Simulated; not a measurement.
## Two runs on MgSi4N

System: MgSi4N (12 atoms in the cell).
Method of run 1: DFT PBE, scalar-relativistic, plane waves, PAW, spin-polarised.

The structure was made by a generator, so it may or may not be a known phase. Text and figures count atoms from 1; the logs count them from 0 in places.

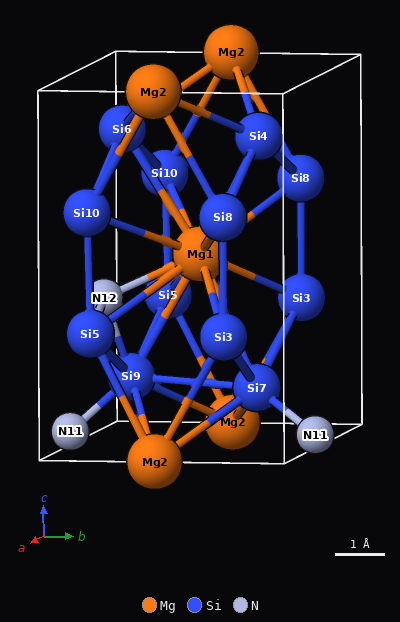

Figure 1. The structure (ball-and-stick view of the cell of the calculation, seen slightly off an axis; atoms are numbered from 1 in the order of the input).

**The input, run 1**
```yaml
crystal:
  lattice:
    - [4.4096259884, 0.0, 0.0]
    - [0.018227969, 5.3991342597, 0.0]
    - [0.0707486079, 0.468598874, 7.7258753467]
  atoms:
    - { symbol: Mg, position: [0.4777550776, 0.4949273994, 0.5075535547] }
    - { symbol: Mg, position: [0.0409511731, 0.484156364, 0.0057342761] }
    - { symbol: Si, position: [0.0071587486, 0.7568541863, 0.3413318807] }
    - { symbol: Si, position: [0.4993177048, 0.7411733737, 0.8294802894] }
    - { symbol: Si, position: [0.0338945681, 0.2216601293, 0.3477245472] }
    - { symbol: Si, position: [0.526531228, 0.1931118336, 0.8477585608] }
    - { symbol: Si, position: [0.5298227241, 0.7400943704, 0.1537373395] }
    - { symbol: Si, position: [0.99384879, 0.7512219783, 0.6630311095] }
    - { symbol: Si, position: [0.5377073514, 0.230219536, 0.1800370044] }
    - { symbol: Si, position: [0.0005540921, 0.1986162278, 0.6719200689] }
    - { symbol: "N", position: [0.6925808488, 0.0292962375, 0.0461875954], spin: 1.0 }
    - { symbol: "N", position: [0.6598776934, 0.1586683637, 0.4055037733], spin: 1.0 }
basis:
  ecutwfc: 420
kpoints:
  mp_grid: { grid: [4, 4, 2] }
hamiltonian:
  xc: pbe
scf:
  occupations: { method: gaussian, width: 0.1 }
  lower_state_search: "off"
output:
  forces: true
  stress: true
  eigenvalues: true
  populations: true
magnetization:
  spin_polarized: true
```

Command:
```bash
dft run input.yaml --threads 1 --pin off --max-ram 2560MiB --backend cpu --events-out ev --progress --plain --runs-dir out
```

Hardware: 1 thread of Arm Neoverse V2, 24 GiB of memory available, shared host.

**Output, shortened to warnings, some set-up lines, iterations and results (run 1)**
```
WARN: the starting moments were not kept: the SCF closed with an absolute magnetisation of 9.9e-6 μB, where they sum to 2 μB in size (2 sites). That is at most 0.1 of that sum. Measured as dr2_m measures the in/out step, that magnetisation stands 2.6e-12 eV from none, at or under the dr2_threshold of 1.0e-7 eV: it is no larger than a step whose dr2_m would equal this threshold. The system may …
Basis set: ecut = 420 eV, 3581 PW (Γ), exchange–correlation on 60×80×108 points (8 copies of the dense FFT grid, shifted against one another)
Symmetry: 1 space group operations
k-points: 20 of 32 (time reversal used)
Initial density: superposition of atomic densities (chi_scale 0.1, normalization cell, long waves kept (reshape's long-wave potential 0.37 eV rms))
[...]
SCF iter   1: F=—  HF=-9699.615338 eV  |F-HF|=—  |Δ(HF+E_count)|=         —  Δρ=2.96e-2 (↑2.87e-2 ↓2.96e-2)  dr2=8.63e0  dr2_m=5.99e-1  M=0.370 μB ∫|m|=0.634 μB  β_m=0.30  …
SCF iter   2: F=—  HF=-9699.084676 eV  |F-HF|=—  |Δ(HF+E_count)|=   5.31e-1  Δρ=2.23e-2 (↑2.21e-2 ↓2.23e-2)  dr2=5.19e0  dr2_m=3.64e-1  M=0.312 μB ∫|m|=0.519 μB  β_m=0.30  …
SCF iter   3: F=—  HF=-9698.205016 eV  |F-HF|=—  |Δ(HF+E_count)|=   8.80e-1  Δρ=1.31e-2 (↑1.31e-2 ↓1.15e-2)  dr2=1.95e-1  dr2_m=2.25e-1  M=0.231 μB ∫|m|=0.408 μB  β_m=0.30  …
SCF iter   4: F=—  HF=-9698.225228 eV  |F-HF|=—  |Δ(HF+E_count)|=   2.02e-2  Δρ=9.76e-3 (↑9.11e-3 ↓9.76e-3)  dr2=7.28e-2  dr2_m=1.39e-1  M=0.178 μB ∫|m|=0.331 μB  β_m=0.30  …
SCF iter   5: F=—  HF=-9698.252825 eV  |F-HF|=—  |Δ(HF+E_count)|=   2.76e-2  Δρ=7.71e-3 (↑6.72e-3 ↓7.71e-3)  dr2=1.91e-2  dr2_m=8.54e-2  M=0.141 μB ∫|m|=0.270 μB  β_m=0.30  …
[... 8 lines ...]
SCF iter  14: F=-9698.313041 eV  HF=-9698.313041 eV  |F-HF|=7.85e-9  |Δ(HF+E_count)|=   1.44e-7  Δρ=2.31e-6 (↑2.31e-6 ↓2.27e-6)  dr2=1.75e-8  dr2_m=7.48e-9  M=-0.000 μB …
SCF iter  15: F=-9698.313041 eV  HF=-9698.313041 eV  |F-HF|=4.64e-10  |Δ(HF+E_count)|=   2.22e-8  Δρ=7.93e-7 (↑7.93e-7 ↓7.44e-7)  dr2=1.58e-9  dr2_m=7.65e-10  M=-0.000 μB …
SCF iter  16: F=-9698.313041 eV  HF=-9698.313041 eV  |F-HF|=9.82e-11  |Δ(HF+E_count)|=   2.11e-9  Δρ=2.49e-7 (↑2.49e-7 ↓2.39e-7)  dr2=2.49e-10  dr2_m=8.14e-11  M=-0.000 μB …
SCF iter  17: F=-9698.313041 eV  HF=-9698.313041 eV  |F-HF|=3.64e-12  |Δ(HF+E_count)|=  3.20e-10  Δρ=7.05e-8 (↑6.94e-8 ↓7.05e-8)  dr2=4.09e-11  dr2_m=5.28e-12  M=-0.000 μB …
SCF 1 converged in 17 iterations: F = -9698.313041 eV  dr2 = 4.09e-11
SCF converged after 17 iterations
Magnetization: -0.0000 μB (31.0000 up, 31.0000 down)
Absolute magnetization: 0.0000 μB (∫|ρ↑−ρ↓|, with the PAW one-centre terms)
Spin contamination: 0.0000 ħ² per cell (⟨S²⟩ above its minimum at these occupations)
Per-site moments (μB) at R_I (Å): [(-1.2463452085974266e-7, 0.8959228871106427), (-2.1885705746844358e-7, 1.138039457746652), (-8.517240458062266e-7, 1.0265395117124256), (-3.3569552995714824e-7, 1.0131529233267904), (-4.7182497208083035e-8, 0.7153839960384397), (-1.8678418049278908e-7, …
Free energy (F): -9698.313041 eV
Harris-Foulkes:  -9698.313041 eV  (|F-HF|=3.64e-12)
Internal energy: -9698.289092 eV  (E = F + TS)
E sigma→0 (E₀):  -9698.301066 eV
Entropy (-TS):   -0.023949 eV (-1.996 meV/atom)
Fermi energy:    8.464822 eV
--- Per-component energies (eV) ---
  E_band       = -573.327242
  E_kinetic    = 742.764170
  E_local      = -4108.535766  (includes V_loc(G=0)·N_el)
  E_nonlocal   = 487.543362
  E_hartree    = 1511.702502
  E_xc         = -623.750940
  E_vxc        = -607.019883  (∫ρ·V_xc dr)
  E_paw        = -4938.549313  (= ΣΔE_a)
  E_vpaw       = -111.484387  (= ΣTr[D̂ρ^β])
  E_aug_tail   = 0.000235  (compensation charges beyond the density's cutoff)
  E_ewald      = -2769.463342
  E_smearing   = -0.023949  (= −TS)
  E_closure    = -0.000000  (closes the sum)
  Σ components = -9698.313041   (vs F -9698.313041, Δ=0.00e0)
--- Forces (eV/Å), atoms counted from 1 ---
  atom   1  Mg     0.20846217    -0.23288332     0.08644332
  atom   2  Mg     0.09863448    -0.16820417    -0.10018255
  atom   3  Si     0.56430482    -0.39844225    -0.40490297
  atom   4  Si    -0.46467679    -0.70722785    -0.72520245
  atom   5  Si     1.15123260     0.07028695     0.32357141
  atom   6  Si    -0.30302587    -0.17899761    -0.70570038
  atom   7  Si     0.46013681    -1.25260917     0.00614558
  atom   8  Si     0.08428367    -0.01318759     0.05283330
  atom   9  Si    -1.21043365     2.31377183     2.36244368
  atom  10  Si     0.48344205    -0.20102617     0.63361738
  atom  11  N      0.13003633    -0.36346666    -0.28375325
  atom  12  N     -1.20239635     1.13198679    -1.24531594
  max |Σ_I F_I| component: 2.86e-6 eV/Å
--- Stress (GPa, compression-positive) ---
        1.258134      -0.001882       0.777632
       -0.001882       2.763484       3.476387
        0.777632       3.476387       2.945514
  P = ⅓ Tr σ = 2.3224 GPa (23.224 kbar)
[...]
```

For run 2 the input was changed thus:
```diff
-    - { symbol: "N", position: [0.6925808488, 0.0292962375, 0.0461875954], spin: 1.0 }
-    - { symbol: "N", position: [0.6598776934, 0.1586683637, 0.4055037733], spin: 1.0 }
+    - { symbol: "N", position: [0.6925808488, 0.0292962375, 0.0461875954] }
+    - { symbol: "N", position: [0.6598776934, 0.1586683637, 0.4055037733] }
-  populations: true
-magnetization:
-  spin_polarized: true
```

Predict how the results change.

The energy is the same within 0.01 meV per atom. The SCF takes 8 iterations against 17. On the same kind of shared host run 2 took about 0.24 times as long. The two runs start from different initial densities, which also moves the count.

**Output, shortened to warnings, some set-up lines, iterations and results (run 2)**
```
Basis set: ecut = 420 eV, 3581 PW (Γ), exchange–correlation on 60×80×108 points (8 copies of the dense FFT grid, shifted against one another)
Symmetry: 1 space group operations
k-points: 20 of 32 (time reversal used)
Initial density: superposition of atomic densities (neutral atoms: chi_scale 0, normalization atom), corrected by the library's trained network
[...]
SCF iter   1: F=—  HF=-9698.318012 eV  |F-HF|=—  |Δ(HF+E_count)|=         —  Δρ=4.42e-3  dr2=3.95e-2  ethr=1.77e-3  ⟨swp⟩=8.8  Hψ=4521  notcnv=0  defer=3
SCF iter   2: F=—  HF=-9698.315104 eV  |F-HF|=—  |Δ(HF+E_count)|=   2.91e-3  Δρ=2.58e-3  dr2=1.53e-2  ethr=6.37e-5  ⟨swp⟩=1.2  Hψ=1025  notcnv=0  defer=6
SCF iter   3: F=—  HF=-9698.313063 eV  |F-HF|=—  |Δ(HF+E_count)|=   2.04e-3  Δρ=5.65e-4  dr2=5.21e-4  ethr=2.47e-5  ⟨swp⟩=2.7  Hψ=1201  notcnv=0  defer=6
SCF iter   4: F=—  HF=-9698.312941 eV  |F-HF|=—  |Δ(HF+E_count)|=   1.23e-4  Δρ=2.12e-4  dr2=1.01e-4  ethr=8.40e-7  ⟨swp⟩=2.7  Hψ=1305  notcnv=0  defer=6
SCF iter   5: F=—  HF=-9698.312938 eV  |F-HF|=—  |Δ(HF+E_count)|=   2.25e-6  Δρ=5.19e-5  dr2=9.67e-6  ethr=1.63e-7  ⟨swp⟩=2.5  Hψ=1180  notcnv=0  defer=6
SCF iter   6: F=—  HF=-9698.313041 eV  |F-HF|=—  |Δ(HF+E_count)|=   1.03e-4  Δρ=1.86e-5  dr2=1.06e-6  ethr=1.56e-8  ⟨swp⟩=3.0  Hψ=1440  notcnv=0  defer=6
SCF iter   7: F=—  HF=-9698.313041 eV  |F-HF|=—  |Δ(HF+E_count)|=   1.08e-7  Δρ=6.87e-6  dr2=1.68e-7  ethr=1.71e-9  ⟨swp⟩=2.0  Hψ=1377  notcnv=0  defer=6
SCF iter   8: F=-9698.313041 eV  HF=-9698.313041 eV  |F-HF|=3.07e-9  |Δ(HF+E_count)|=   2.17e-8  Δρ=1.81e-6  dr2=1.33e-8  ethr=1.61e-10  ⟨swp⟩=10.2  Hψ=3654  notcnv=0
SCF 1 converged in 8 iterations: F = -9698.313041 eV  dr2 = 1.33e-8
SCF converged after 8 iterations
Free energy (F): -9698.313041 eV
Harris-Foulkes:  -9698.313041 eV  (|F-HF|=3.07e-9)
Internal energy: -9698.289092 eV  (E = F + TS)
E sigma→0 (E₀):  -9698.301066 eV
Entropy (-TS):   -0.023949 eV (-1.996 meV/atom)
Fermi energy:    8.464815 eV
--- Per-component energies (eV) ---
  E_band       = -573.327828
  E_kinetic    = 742.764341
  E_local      = -4108.536655  (includes V_loc(G=0)·N_el)
  E_nonlocal   = 487.543279
  E_hartree    = 1511.703399
  E_xc         = -623.750965
  E_vxc        = -607.019921  (∫ρ·V_xc dr)
  E_paw        = -4938.549384  (= ΣΔE_a)
  E_vpaw       = -111.484078  (= ΣTr[D̂ρ^β])
  E_aug_tail   = 0.000235  (compensation charges beyond the density's cutoff)
  E_ewald      = -2769.463342
  E_smearing   = -0.023949  (= −TS)
  E_closure    = -0.000000  (closes the sum)
  Σ components = -9698.313041   (vs F -9698.313041, Δ=0.00e0)
--- Forces (eV/Å), atoms counted from 1 ---
  atom   1  Mg     0.20846599    -0.23289082     0.08643887
  atom   2  Mg     0.09861132    -0.16821605    -0.10017660
  atom   3  Si     0.56429584    -0.39845586    -0.40490834
  atom   4  Si    -0.46466488    -0.70724885    -0.72519357
  atom   5  Si     1.15121927     0.07030022     0.32355907
  atom   6  Si    -0.30301416    -0.17897733    -0.70567602
  atom   7  Si     0.46015224    -1.25261148     0.00614079
  atom   8  Si     0.08427586    -0.01320867     0.05283271
  atom   9  Si    -1.21040954     2.31376506     2.36242783
  atom  10  Si     0.48343834    -0.20100822     0.63362203
  atom  11  N      0.13000563    -0.36347133    -0.28374181
  atom  12  N     -1.20238996     1.13198535    -1.24531286
  max |Σ_I F_I| component: 3.80e-5 eV/Å
--- Stress (GPa, compression-positive) ---
        1.258062      -0.001876       0.777648
       -0.001876       2.763491       3.476391
        0.777648       3.476392       2.945456
  P = ⅓ Tr σ = 2.3223 GPa (23.223 kbar)
```

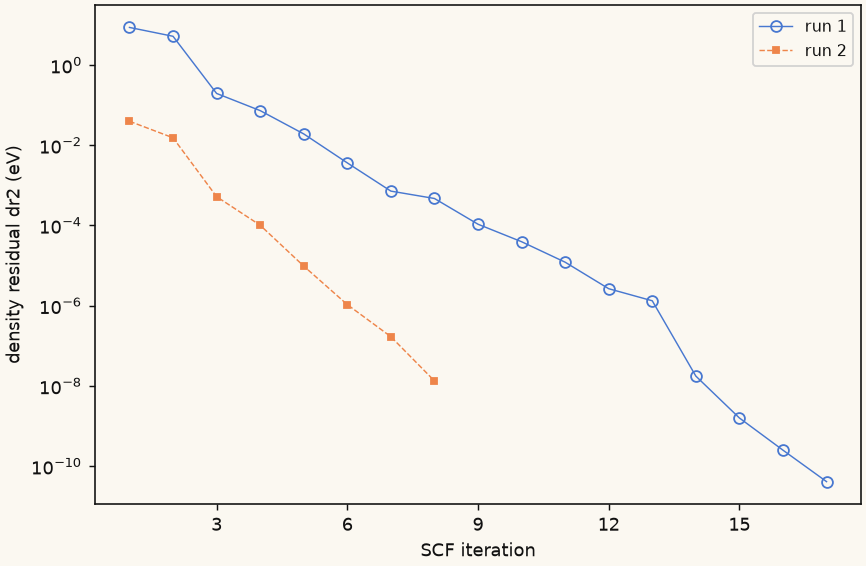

Figure 2. Convergence of the two runs: density residual dr2 against the SCF iteration. Run 1 takes 17 iterations in all, and run 2 takes 8.

**The two runs side by side**

```tsv
quantity	run 1	run 2
outcome	converged	converged
free energy per atom (eV)	−808.1928	−808.1928
energy per atom, smearing taken to zero (eV)	−808.1918	−808.1918
gap on the mesh (eV)	0.00	0.00
net moment of the cell (μB)	0.00	–
absolute moment of the cell (μB)	0.00	–
pressure (GPa)	2.32	2.32
largest force (eV/Å)	3.521	3.521
SCF iterations	17	8
irreducible k-points	20	20
plane waves at Γ	3581	3581
wall time (shared host)	52 s	12 s
```

For run 1: Warnings: some starting moments were not kept.
